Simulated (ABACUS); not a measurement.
SnSe2: band-structure run (part 1 of 2)

System: SnSe2 (P-3m1, 3 atoms in the cell).
Method: Kohn-Sham DFT of a periodic cell, r2SCAN, SG15 ONCV 1.2 PBE, no spin polarisation (ABACUS 3.10.1).

The structure derives from an entry of the Crystallography Open Database. It belongs to a series of runs on one base structure; here: bands on the converged density.

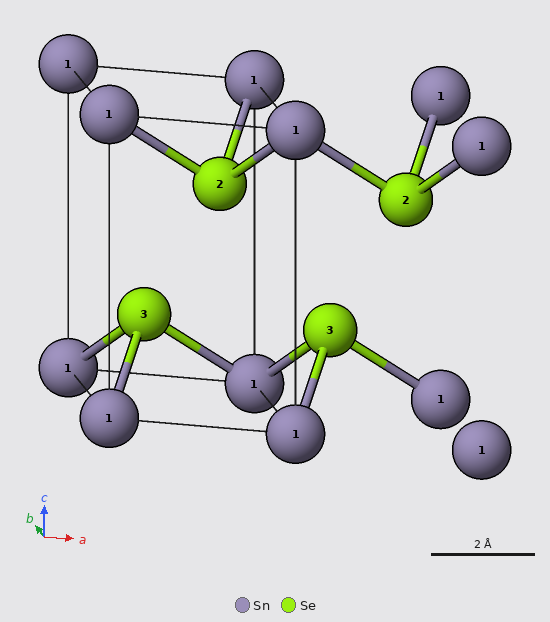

The structure (ball-and-stick view of the cell of the calculation, repeated 2 × 1 × 1, seen slightly off an axis; atoms are numbered from 1 in the order of the input).

Input
```
INPUT_PARAMETERS
suffix              SnSe2
calculation         nscf
basis_type          pw
pseudo_dir          ./
symmetry            -1
dft_functional      MGGA_X_R2SCAN+MGGA_C_R2SCAN
ecutwfc             101.0
pseudo_rcut         10
nspin               1
nbands              23
ks_solver           dav
smearing_method     fd
smearing_sigma      0.00367493
scf_thr             1e-08
scf_nmax            100
mixing_type         broyden
mixing_beta         0.7
mixing_tau          1
init_chg            file
pw_diag_thr         1e-07
out_band            1
kpar                4
```

File STRU
```
ATOMIC_SPECIES
Sn 118.7100 Sn_ONCV_PBE-1.2.upf
Se 78.9710 Se_ONCV_PBE-1.2.upf

LATTICE_CONSTANT
1.8897261246

LATTICE_VECTORS
3.8110000000 0.0000000000 0.0000000000
-1.9055000000 3.3004228138 0.0000000000
0.0000000000 0.0000000000 6.1360000000

ATOMIC_POSITIONS
Direct

Sn
0.0
1
0.0000000000 0.0000000000 0.0000000000 1 1 1

Se
0.0
2
0.6666666667 0.3333333333 0.7510000000 1 1 1
0.3333333333 0.6666666667 0.2490000000 1 1 1
```

File KPT
```
K_POINTS
12
Line
0.00000000 0.00000000 0.00000000 10 // G
0.50000000 0.00000000 0.00000000 10 // M
0.33333333 0.33333333 0.00000000 10 // K
0.00000000 0.00000000 0.00000000 10 // G
0.00000000 0.00000000 0.50000000 10 // A
0.50000000 0.00000000 0.50000000 10 // L
0.33333333 0.33333333 0.50000000 10 // H
0.00000000 0.00000000 0.50000000 1 // A
0.50000000 0.00000000 0.50000000 10 // L
0.50000000 0.00000000 0.00000000 1 // M
0.33333333 0.33333333 0.00000000 10 // K
0.33333333 0.33333333 0.50000000 1 // H
```

Hardware: 4 threads of Intel Xeon @ 2.50GHz (Skylake/Cascade Lake), 16 GiB of memory available, shared host.

Launch command:
```bash
OMP_NUM_THREADS=1 mpirun -np 4 abacus > log
```

The program's output
```
ABACUS v3.10.1

               Atomic-orbital Based Ab-initio Computation at UStc

 ------------------------------------------------------------------------------------

 READING GENERAL INFORMATION
                           global_out_dir = OUT.SnSe2/
                           global_in_card = INPUT
                               pseudo_dir = ./
                              orbital_dir =
                                    DSIZE = 4
                                    GSIZE = 1

 READING UNITCELL INFORMATION
                                    ntype = 2
                  lattice constant (Bohr) = 1.88973
              lattice constant (Angstrom) = 1

 READING ATOM TYPE 1
                               atom label = Sn
                      L=0, number of zeta = 1
                      L=1, number of zeta = 1
                      L=2, number of zeta = 1
             number of atom for this type = 1

 READING ATOM TYPE 2
                               atom label = Se
                      L=0, number of zeta = 1
                      L=1, number of zeta = 1
                      L=2, number of zeta = 1
             number of atom for this type = 2

                        TOTAL ATOM NUMBER = 3
DIRECT COORDINATES
    atom                   x                   y                   z     mag                  vx                  vy                  vz
taud_Sn1            0.0000000000        0.0000000000        0.0000000000  0.0000        0.0000000000        0.0000000000        0.0000000000
taud_Se1            0.6666666667        0.3333333333        0.7510000000  0.0000        0.0000000000        0.0000000000        0.0000000000
taud_Se2            0.3333333333        0.6666666667        0.2490000000  0.0000        0.0000000000        0.0000000000        0.0000000000

                          Volume (Bohr^3) = 520.823
                             Volume (A^3) = 77.178

 Lattice vectors: (Cartesian coordinate: in unit of a_0)
               +3.811                  +0                  +0
              -1.9055            +3.30042                  +0
                   +0                  +0              +6.136
 Reciprocal vectors: (Cartesian coordinate: in unit of 2 pi/a_0)
            +0.262398           +0.151496                  -0
                   -0           +0.302991                  -0
                   +0                  -0           +0.162973
 The esolver type has been set to : ksdft_pw

                PAO radial cut off (Bohr) = 10

 Read in pseudopotential file is Sn_ONCV_PBE-1.2.upf
                     pseudopotential type = NC
          exchange-correlation functional = PBE
                 nonlocal core correction = 0
                        valence electrons = 14
                                     lmax = 2
                           number of zeta = 0
                     number of projectors = 6
                           L of projector = 0
                           L of projector = 0
                           L of projector = 1
                           L of projector = 1
                           L of projector = 2
                           L of projector = 2
 XC functional updated to : MGGA_X_R2SCAN+MGGA_C_R2SCAN
          exchange-correlation functional = MGGA_X_R2SCAN+MGGA_C_R2SCAN
                PAO radial cut off (Bohr) = 10

 Read in pseudopotential file is Se_ONCV_PBE-1.2.upf
                     pseudopotential type = NC
          exchange-correlation functional = PBE
                 nonlocal core correction = 0
                        valence electrons = 6
                                     lmax = 2
                           number of zeta = 0
                     number of projectors = 6
                           L of projector = 0
                           L of projector = 0
                           L of projector = 1
                           L of projector = 1
                           L of projector = 2
                           L of projector = 2
 XC functional updated to : MGGA_X_R2SCAN+MGGA_C_R2SCAN
          exchange-correlation functional = MGGA_X_R2SCAN+MGGA_C_R2SCAN
     initial pseudo atomic orbital number = 0

 SETUP THE ELECTRONS NUMBER
            electron number of element Sn = 14
      total electron number of element Sn = 14
            electron number of element Se = 6
      total electron number of element Se = 12
            AUTOSET number of electrons:  = 26
                           occupied bands = 13
                                   NBANDS = 23
                                   NLOCAL = 27

%%%%%%%%%%%%%%%%%%%%%%%%%%%%%%%%%%%%%%%%%%%%%%%%%%%%%%%%%%%%%%%%%%%%%%%%%%%%%%%%%%%%%%%%%%%%%%%%%%%%%%%%%%
 Warning: the number of valence electrons in pseudopotential > 4 for Sn: [Kr] 4d10 5s2 5p2
 Pseudopotentials with additional electrons can yield (more) accurate outcomes, but may be less efficient.
 If you're confident that your chosen pseudopotential is appropriate, you can safely ignore this warning.
%%%%%%%%%%%%%%%%%%%%%%%%%%%%%%%%%%%%%%%%%%%%%%%%%%%%%%%%%%%%%%%%%%%%%%%%%%%%%%%%%%%%%%%%%%%%%%%%%%%%%%%%%%

 SETUP THE PLANE WAVE BASIS
 energy cutoff for charge/potential (unit:Ry) = 404
            fft grid for charge/potential = [ 48, 48, 75 ]
                        fft grid division = [ 1, 1, 1 ]
        big fft grid for charge/potential = [ 48, 48, 75 ]
                                     nbxx = 172800
                                     nrxx = 172800

 SETUP PLANE WAVES FOR CHARGE/POTENTIAL
                    number of plane waves = 71295
                         number of sticks = 1429

 PARALLEL PW FOR CHARGE/POTENTIAL
     PROC   COLUMNS(POT)             PW
        1           1429          71295
 --------------- sum -------------------
        1           1429          71295
                            number of |g| = 3179
                                  max |g| = 36.5438
                                  min |g| = 0

----------- Double Check Mixing Parameters Begin ------------
mixing_type: broyden
mixing_beta: 0.7
mixing_gg0: 1
mixing_gg0_min: 0.1
mixing_ndim: 8
----------- Double Check Mixing Parameters End ------------

 SETUP K-POINTS
                                    nspin = 1
                                   nkstot = 93
K-POINTS DIRECT COORDINATES
 KPOINTS    DIRECT_X    DIRECT_Y    DIRECT_Z  WEIGHT
       1  0.00000000  0.00000000  0.00000000  1.0000
       2  0.05000000  0.00000000  0.00000000  1.0000
       3  0.10000000  0.00000000  0.00000000  1.0000
       4  0.15000000  0.00000000  0.00000000  1.0000
       5  0.20000000  0.00000000  0.00000000  1.0000
       6  0.25000000  0.00000000  0.00000000  1.0000
       7  0.30000000  0.00000000  0.00000000  1.0000
       8  0.35000000  0.00000000  0.00000000  1.0000
       9  0.40000000  0.00000000  0.00000000  1.0000
      10  0.45000000  0.00000000  0.00000000  1.0000
      11  0.50000000  0.00000000  0.00000000  1.0000
      12  0.48333333  0.03333333  0.00000000  1.0000
      13  0.46666667  0.06666667  0.00000000  1.0000
      14  0.45000000  0.10000000  0.00000000  1.0000
      15  0.43333333  0.13333333  0.00000000  1.0000
      16  0.41666666  0.16666666  0.00000000  1.0000
      17  0.40000000  0.20000000  0.00000000  1.0000
      18  0.38333333  0.23333333  0.00000000  1.0000
      19  0.36666666  0.26666666  0.00000000  1.0000
      20  0.35000000  0.30000000  0.00000000  1.0000
      21  0.33333333  0.33333333  0.00000000  1.0000
      22  0.30000000  0.30000000  0.00000000  1.0000
      23  0.26666666  0.26666666  0.00000000  1.0000
      24  0.23333333  0.23333333  0.00000000  1.0000
      25  0.20000000  0.20000000  0.00000000  1.0000
      26  0.16666666  0.16666666  0.00000000  1.0000
      27  0.13333333  0.13333333  0.00000000  1.0000
      28  0.10000000  0.10000000  0.00000000  1.0000
      29  0.06666667  0.06666667  0.00000000  1.0000
      30  0.03333333  0.03333333  0.00000000  1.0000
[... 63 further k points ...]

           k-point number in this process = 24
       minimum distributed K point number = 23

[... K-POINTS CARTESIAN COORDINATES: 24 rows ...]

[... K-POINTS DIRECT COORDINATES: 24 rows ...]

 SETUP PLANE WAVES FOR WAVE FUNCTIONS
     energy cutoff for wavefunc (unit:Ry) = 101
              fft grid for wave functions = [ 48, 48, 75 ]
                    number of plane waves = 10539
                         number of sticks = 409

 PARALLEL PW FOR WAVE FUNCTIONS
     PROC   COLUMNS(POT)             PW
        1            409          10539
 --------------- sum -------------------
        1            409          10539

 SETUP NONLOCAL PSEUDOPOTENTIALS IN PLANE WAVE BASIS
 Sn non-local projectors:
 projector 1 L=0
 projector 2 L=0
 projector 3 L=1
 projector 4 L=1
 projector 5 L=2
 projector 6 L=2
 Se non-local projectors:
 projector 1 L=0
 projector 2 L=0
 projector 3 L=1
 projector 4 L=1
 projector 5 L=2
 projector 6 L=2
      TOTAL NUMBER OF NONLOCAL PROJECTORS = 54

 Init Non-Local PseudoPotential table :
 Init Non-Local-Pseudopotential done.

                                     npwx = 8974

 -------------------------------------------
 NONSELF-CONSISTENT
 -------------------------------------------
                                 init_chg = file
 try to read charge from file
 Read in the charge density: OUT.SnSe2//SnSe2-CHARGE-DENSITY.restart
 try to read kinetic energy density from file
 Read in the kinetic energy density: OUT.SnSe2//SnSe2-TAU-DENSITY.restart

 PW ALGORITHM --------------- ION=   1  ELEC=   1--------------------------------

 k(1/93) Iter steps (avg)=18 threshold=1e-07
```
